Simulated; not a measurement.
Run report: Hf2AgSi2O8 (charge +1), single-point calculation

The run: single-point calculation of Hf2AgSi2O8 (defect cell, 13 atoms in the cell, total charge +1). Method and program: DFT PBE, scalar-relativistic, plane waves, PAW, PAW set soft_1, no spin polarisation.

The structure derives from an entry of the Crystallography Open Database. Figures and captions count atoms from 1; the log counts them from 0 in places.

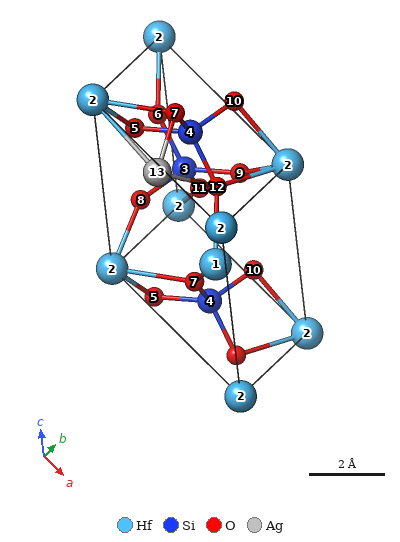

*The input geometry (ball-and-stick view of the cell of the calculation, seen slightly off an axis; bonded neighbours outside the cell are drawn too; atoms are numbered from 1 in the order of the input).*

Summary:

```tsv
quantity	value
outcome	converged
electrons treated	126
free energy	−44865.4804 eV
Fermi energy	15.425 eV
gap on the k-point mesh	2.99 eV
pressure	49.59 GPa
largest force (length of the vector)	14.292 eV/Å
hardware	4 threads of Intel Xeon (Sapphire Rapids), 32 GiB of memory available, shared host
wall time	10 s (CPU time 40 s)
peak memory	0.73 GiB
```

Spin–orbit coupling is left out, which matters for Hf.

The input:
```yaml
crystal:
  lattice:
    - [-3.3230723357, 3.3230723357, 3.0075859713]
    - [3.3230723357, -3.3230723357, 3.0075859713]
    - [3.3230723357, 3.3230723357, -3.0075859713]
  atoms:
    - { symbol: Hf, position: [0.75, 0.25, 0.5] }
    - { symbol: Hf, position: [0.0, 0.0, 0.0] }
    - { symbol: Si, position: [0.25, 0.75, 0.5] }
    - { symbol: Si, position: [0.5, 0.5, 0.0] }
    - { symbol: O, position: [0.1347404873, 0.3189281605, 0.8158123268] }
    - { symbol: O, position: [0.0689281605, 0.7531158337, 0.6841876732] }
    - { symbol: O, position: [0.5031158337, 0.3189281605, 0.1841876732] }
    - { symbol: O, position: [0.0689281605, 0.3847404873, 0.3158123268] }
    - { symbol: O, position: [0.6152595127, 0.9310718395, 0.6841876732] }
    - { symbol: O, position: [0.6810718395, 0.8652595127, 0.1841876732] }
    - { symbol: O, position: [0.2468841663, 0.9310718395, 0.3158123268] }
    - { symbol: O, position: [0.6810718395, 0.4968841663, 0.8158123268] }
    - { symbol: Ag, position: [-0.5403807693, 0.0516701084, -1.1008543399] }
total_charge: 1
basis:
  ecutwfc: 420
kpoints:
  mp_grid: { grid: [4, 4, 4] }
hamiltonian:
  xc: pbe
  pseudopotentials: { kind: paw, paw: { folder: soft_1 } }
scf:
  occupations: { method: gaussian, width: 0.05 }
output:
  forces: true
  stress: true
  eigenvalues: true
  write_density: true
  write_potential: true
  elf: true
  volumetric_format: npy
```

Launch command:
```bash
dft run input.yaml --threads 4 --pin off --max-ram 8192MiB --backend cpu --events-out ev --progress --plain --runs-dir out
```

Log:
```
Engine: dft, x86_64-unknown-linux-gnu
Pseudopotentials: kind: paw
Pseudopotential: Hf, paw, valence charge 26, recommended cutoff 420 eV (normal), [file]
Pseudopotential: Si, paw, valence charge 4, recommended cutoff 420 eV (normal), [file]
Pseudopotential: O, paw, valence charge 6, recommended cutoff 420 eV (normal), [file]
Pseudopotential: Ag, paw, valence charge 19, recommended cutoff 420 eV (normal), [file]
Functional definition: PBE
  parameter kappa = 0.804
  parameter beta = 0.06672455060314922
  exchange = pbe_x(kappa = kappa, mu = beta*pi^2/3)
  correlation = pbe_c(beta = beta)
Crystal: 13 atoms, lattice volume = 132.849 Å³
Basis set: ecut = 420 eV, 2547 PW (Γ), exchange–correlation on 80×80×80 points (8 copies of the dense FFT grid, shifted against one another)
Bands: 76, of which v1, the nominal top of the filled ones, is band 63 counted from 1 (62 counted from 0)
Symmetry: 1 space group operations
Space group: P1 (ITA 1), of the structure as read, at distance tolerance 5.1e-5 Å
k-points: 36 of 64 (time reversal used)
Non-local potential: Hf, projectors of the file, l = 0: 3, l = 1: 2, l = 2: 2, l = 3: 3
Non-local potential: Si, projectors of the file, l = 0: 2, l = 1: 2, l = 2: 1
Non-local potential: O, projectors of the file, l = 0: 2, l = 1: 2, l = 2: 1
Non-local potential: Ag, projectors of the file, l = 0: 3, l = 1: 2, l = 2: 2, l = 3: 1
PAW form: soft (Blöchl's): semilocal exchange-correlation on the pseudo side does not see the compensation charge
PAW one-centre angular grid: Hf, 590 points (default); XC on 64 Gauss nodes
PAW one-centre angular grid: Si, 110 points (default); XC on 64 Gauss nodes
PAW one-centre angular grid: O, 110 points (default); XC on 64 Gauss nodes
PAW one-centre angular grid: Ag, 590 points (default); XC on 64 Gauss nodes
Initial density: superposition of atomic densities (chi_scale 0.1, normalization cell, long waves kept (reshape's long-wave potential 0.04 eV rms))
Initial wavefunctions: pseudopotential atomic-orbital guess
Functional: x = pbe(κ = 0.804, μ = 0.2195149727645171), c = pbe(β = 0.06672455060314922)
SCF iter   1: F=—  HF=-44877.247316 eV  |F-HF|=—  |Δ(HF+E_count)|=         —  Δρ=1.36e-1  dr2=3.56e1  ethr=3.10e-3  ⟨swp⟩=6.0  Hψ=10225  notcnv=0
preconditioner: auto → Resta (q_TF=auto, 2.704 Å⁻¹)  ε∞=5.2  [insulator: Δε(μ)=1.339 eV  Ē_g=15.807 eV  σ=0.050 eV  W_gap=1.00  n_scr=46 (ndim 8)  ℏωp=32.5 eV  f_vac=0.000  D(μ)=0.00/eV (n_scr^D=0)  ε∞_Penn≈5.2]
SCF iter   2: F=—  HF=-44868.589000 eV  |F-HF|=—  |Δ(HF+E_count)|=    8.66e0  Δρ=6.17e-2  dr2=8.86e0  ethr=3.10e-3  ⟨swp⟩=3.0  Hψ=5892  notcnv=0  defer=222
SCF iter   3: F=—  HF=-44866.024713 eV  |F-HF|=—  |Δ(HF+E_count)|=    2.56e0  Δρ=2.19e-2  dr2=1.13e0  ethr=3.10e-3  ⟨swp⟩=3.2  Hψ=5336  notcnv=0  defer=221
SCF iter   4: F=—  HF=-44865.444198 eV  |F-HF|=—  |Δ(HF+E_count)|=   5.81e-1  Δρ=1.36e-2  dr2=2.32e-1  ethr=8.97e-4  ⟨swp⟩=3.3  Hψ=5932  notcnv=0  defer=192
SCF iter   5: F=—  HF=-44865.482282 eV  |F-HF|=—  |Δ(HF+E_count)|=   3.81e-2  Δρ=4.52e-3  dr2=2.22e-2  ethr=1.84e-4  ⟨swp⟩=3.0  Hψ=5303  notcnv=0  defer=192
SCF iter   6: F=—  HF=-44865.478793 eV  |F-HF|=—  |Δ(HF+E_count)|=   3.49e-3  Δρ=1.18e-3  dr2=2.47e-3  ethr=1.76e-5  ⟨swp⟩=2.0  Hψ=4819  notcnv=0  defer=192
SCF iter   7: F=—  HF=-44865.480135 eV  |F-HF|=—  |Δ(HF+E_count)|=   1.34e-3  Δρ=4.89e-4  dr2=5.31e-4  ethr=1.96e-6  ⟨swp⟩=2.0  Hψ=4796  notcnv=0  defer=192
SCF iter   8: F=—  HF=-44865.480456 eV  |F-HF|=—  |Δ(HF+E_count)|=   3.21e-4  Δρ=1.76e-4  dr2=4.22e-5  ethr=4.22e-7  ⟨swp⟩=2.0  Hψ=4741  notcnv=0  defer=192
SCF iter   9: F=—  HF=-44865.480443 eV  |F-HF|=—  |Δ(HF+E_count)|=   1.32e-5  Δρ=7.20e-5  dr2=5.73e-6  ethr=3.35e-8  ⟨swp⟩=2.1  Hψ=4966  notcnv=0  defer=192
SCF iter  10: F=—  HF=-44865.480438 eV  |F-HF|=—  |Δ(HF+E_count)|=   4.93e-6  Δρ=2.85e-5  dr2=1.14e-6  ethr=4.55e-9  ⟨swp⟩=2.1  Hψ=4803  notcnv=0  defer=192
SCF iter  11: F=—  HF=-44865.480438 eV  |F-HF|=—  |Δ(HF+E_count)|=   5.09e-7  Δρ=1.41e-5  dr2=2.80e-7  ethr=9.06e-10  ⟨swp⟩=2.0  Hψ=4740  notcnv=0  defer=192
SCF iter  12: F=-44865.480439 eV  HF=-44865.480439 eV  |F-HF|=1.28e-8  |Δ(HF+E_count)|=   3.03e-7  Δρ=5.18e-6  dr2=3.41e-8  ethr=7.94e-11  ⟨swp⟩=17.8  Hψ=22974  notcnv=0
SCF 1 converged in 12 iterations: F = -44865.480439 eV  dr2 = 3.41e-8
  greatest PAW one-centre occupation: 1.001 electrons in one spin orbital (limit 2), on the Ag atom at site 12 (counted from 0), in its partial waves of l = 0
```

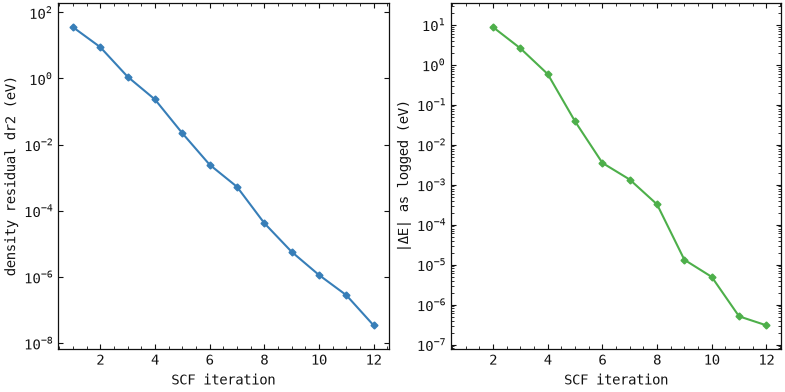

*Convergence of the self-consistent field: density residual dr2 and size of the energy change against the SCF iteration.*

The residual falls at every step.

```
SCF converged after 12 iterations
Free energy (F): -44865.480439 eV
Harris-Foulkes:  -44865.480439 eV  (|F-HF|=1.28e-8)
Internal energy: -44865.480439 eV  (E = F + TS)
E sigma→0 (E₀):  -44865.480439 eV
Fermi energy:    15.424760 eV
--- Per-component energies (eV) ---
  E_band       = -377.817037
  E_kinetic    = 2745.669459
  E_local      = -20631.071357  (includes V_loc(G=0)·N_el)
  E_nonlocal   = 629.224538
  E_hartree    = 9700.640692
  E_xc         = -1379.685464
  E_vxc        = -1540.927991  (∫ρ·V_xc dr)
  E_paw        = -21686.476948  (= ΣΔE_a)
  E_vpaw       = -981.988849  (= ΣTr[D̂ρ^β])
  E_aug_tail   = 0.006953  (compensation charges beyond the density's cutoff)
  E_ewald      = -14243.788312
  E_smearing   = -0.000000  (= −TS)
  E_closure    = 0.000000  (closes the sum)
  E_deformation_potential = 21.195027  (in the stress; not in F)
  Σ components = -44865.480439   (vs F -44865.480439, Δ=0.00e0)
--- Forces (eV/Å), atoms counted from 1 ---
  atom   1  Hf     0.46282553     1.25904925     0.29998625
  atom   2  Hf     0.90086795     0.10228709    -1.14892924
  atom   3  Si    -8.75403903    -6.14521523    -1.71219101
  atom   4  Si     1.80916056    -2.21893577     2.01221957
  atom   5  O      0.22468477    -0.00708911    -0.17564377
  atom   6  O     -2.05239836    -6.27676857    -9.03713224
  atom   7  O     14.10417365     2.21969131     0.63056576
  atom   8  O      0.47791634     0.30655711     0.26129785
  atom   9  O     -8.12142244     1.65736772     4.17070220
  atom  10  O     -0.18127609     0.60499786    -0.35032239
  atom  11  O     -0.13396288    -0.03064217     0.21981030
  atom  12  O      0.28361239    -0.25400558     0.90974324
  atom  13  Ag     0.97987751     8.78273634     3.91985970
  max |Σ_I F_I| component: 3.38e-5 eV/Å
--- Stress (GPa, compression-positive) ---
       77.509267      10.612380       0.725920
       10.612379      33.268392      12.696475
        0.725917      12.696478      37.986847
  P = ⅓ Tr σ = 49.5882 GPa (495.882 kbar)
--- Band table (eV; the first three rows and the last of 36) ---
  k-point 0: bands = ["-78.9169", "-48.6920", "-48.6447", "-43.0886", "-42.4269", "-42.2837", "-17.5740", "-17.4608", "-17.3502", "-17.3350", "-17.2697", "-17.2294", "-8.4406", "-7.2798", "-6.8150", "-6.0962", "-5.2382", "-5.0661", "-4.9397", "-4.8808", "1.4154", "1.4240", "1.4353", "1.4523", "1.4570", "1.4756", "1.4812", "1.4892", "1.4907", "1.4953", "1.5026", "1.5062", "1.5188", "1.5209", "3.1201", "3.7743", "4.7869", "5.4618", "5.6556", "6.0393", "6.3554", "6.5296", "6.8240", "7.0914", "7.9006", "7.9476", "7.9757", "8.5913", "8.8055", "8.9790", "9.3097", "9.5803", "9.9719", "10.2706", "10.7695", "10.7828", "10.9367", "11.1431", "11.2205", "11.4164", "11.9876", "12.0680", "13.9144", "16.9312", "17.3636", "17.7862", "17.8663", "17.9735", "18.6484", "18.7630", "18.8702", "19.0189", "19.6939", "20.5349", "20.9032", "21.1314"]
  k-point 1: bands = ["-78.9169", "-48.6919", "-48.6448", "-43.0886", "-42.4270", "-42.2837", "-17.5749", "-17.4487", "-17.3715", "-17.3113", "-17.2855", "-17.2318", "-8.2855", "-7.3424", "-6.8003", "-6.0671", "-5.3508", "-5.1293", "-4.9794", "-4.9524", "1.4120", "1.4225", "1.4355", "1.4424", "1.4536", "1.4741", "1.4768", "1.4848", "1.4899", "1.4944", "1.5029", "1.5066", "1.5166", "1.5212", "3.3913", "4.0060", "4.9307", "5.5221", "5.8240", "6.0963", "6.3129", "6.6029", "7.0050", "7.2246", "7.4500", "7.8400", "8.1458", "8.4643", "8.6234", "8.9156", "9.3771", "9.6797", "9.8784", "10.1397", "10.4864", "10.6351", "10.8201", "10.9918", "11.1195", "11.3340", "11.8404", "11.9899", "13.7219", "17.1879", "17.2801", "17.5301", "17.8952", "18.2424", "18.5867", "18.7350", "19.1932", "19.2899", "20.3571", "20.6698", "21.0508", "21.2718"]
  k-point 2: bands = ["-78.9169", "-48.6917", "-48.6450", "-43.0886", "-42.4270", "-42.2837", "-17.5750", "-17.4400", "-17.3699", "-17.3268", "-17.2776", "-17.2389", "-8.0824", "-7.4487", "-6.7840", "-6.0341", "-5.4887", "-5.1857", "-5.0355", "-4.9948", "1.4061", "1.4207", "1.4335", "1.4404", "1.4501", "1.4676", "1.4763", "1.4804", "1.4902", "1.4972", "1.5013", "1.5057", "1.5153", "1.5224", "3.6787", "4.2588", "5.0846", "5.7771", "5.8647", "6.0990", "6.5166", "6.5988", "6.8698", "7.0664", "7.3338", "7.8341", "8.1987", "8.4737", "8.6626", "8.8847", "9.2811", "9.5155", "9.6448", "10.0942", "10.2761", "10.4763", "10.6983", "10.9663", "11.0220", "11.2610", "11.7490", "11.8836", "13.5301", "16.9182", "17.1685", "17.9146", "18.1509", "18.1796", "18.2799", "19.2195", "19.4502", "19.9652", "20.3503", "20.5023", "20.8950", "21.6053"]
  k-point 35: bands = ["-78.9169", "-48.6919", "-48.6450", "-43.0885", "-42.4266", "-42.2836", "-17.6029", "-17.4338", "-17.3808", "-17.3328", "-17.2819", "-17.2042", "-8.0261", "-7.5629", "-6.9143", "-6.0899", "-5.2462", "-5.1238", "-5.0041", "-4.8841", "1.4196", "1.4231", "1.4354", "1.4509", "1.4528", "1.4752", "1.4794", "1.4838", "1.4889", "1.4983", "1.5030", "1.5051", "1.5167", "1.5212", "3.2023", "3.9399", "4.8887", "5.4070", "5.8648", "6.1000", "6.5638", "6.6833", "7.1438", "7.3429", "7.6791", "7.9259", "8.1875", "8.4138", "8.7277", "9.0751", "9.3883", "9.5327", "9.9900", "10.1738", "10.2371", "10.4847", "10.5880", "10.6157", "11.0793", "11.4537", "11.5916", "11.9050", "13.1580", "17.5682", "17.8193", "17.9885", "18.1246", "18.3026", "18.4811", "18.8802", "19.1846", "19.6464", "19.7206", "20.7138", "20.9548", "21.6495"]
```

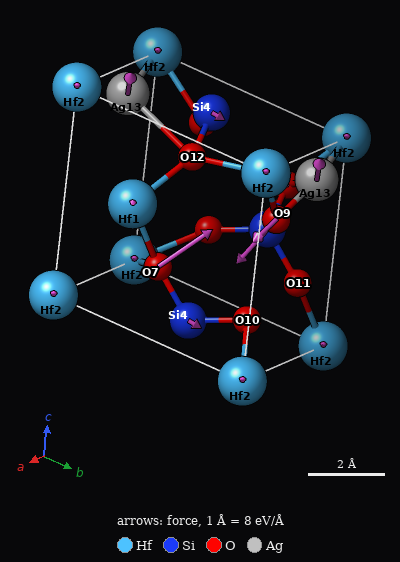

*Forces on the atoms as pink arrows (ball-and-stick view of the cell of the calculation, seen slightly off an axis; atoms are numbered from 1 in the order of the input); the smallest are left out.*

The largest act on O7 (14.29 eV/Å); O6 (11.19 eV/Å); Si3 (10.83 eV/Å); Ag13 (9.67 eV/Å), among others. The geometry is not a stationary point of this energy.

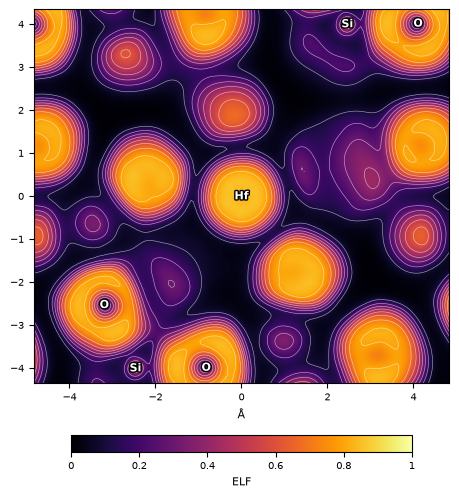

*ELF on the (111) plane of the calculation cell.*

The section cuts through Hf, Si and O sites. Si–O (1.64 Å): the ELF peaks at about 0.85 between the atoms (a shared but strongly polarised pair). The strong features right at Hf lie inside the PAW spheres (semicore, d or f shells) and say nothing about bonding. Core electrons are frozen (PAW), so the fields are smoothed inside the atomic spheres.

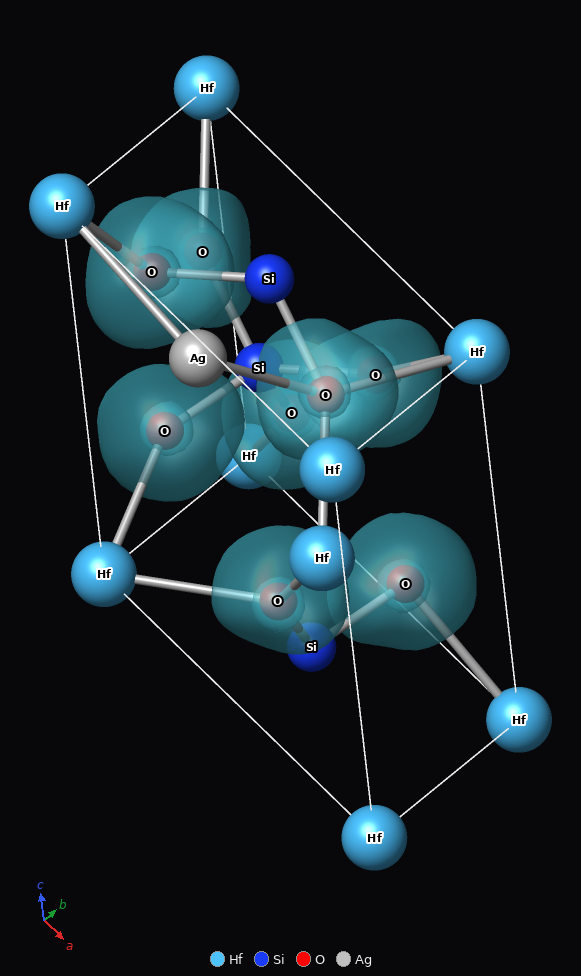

*Isosurface of the ELF at 0.65 (cyan), seen slightly off an axis. Only the valence region is drawn (cores and ρ < 0.01 e/Å³ removed). Sticks mark near contacts. The outline is the calculation cell.*

Values along the shortest contacts: Ag–O (1.70 Å): the ELF peaks at about 0.75 in the valence shell of O, 0.5 Å from its nucleus, and drops to about 0.20 between the two atoms.
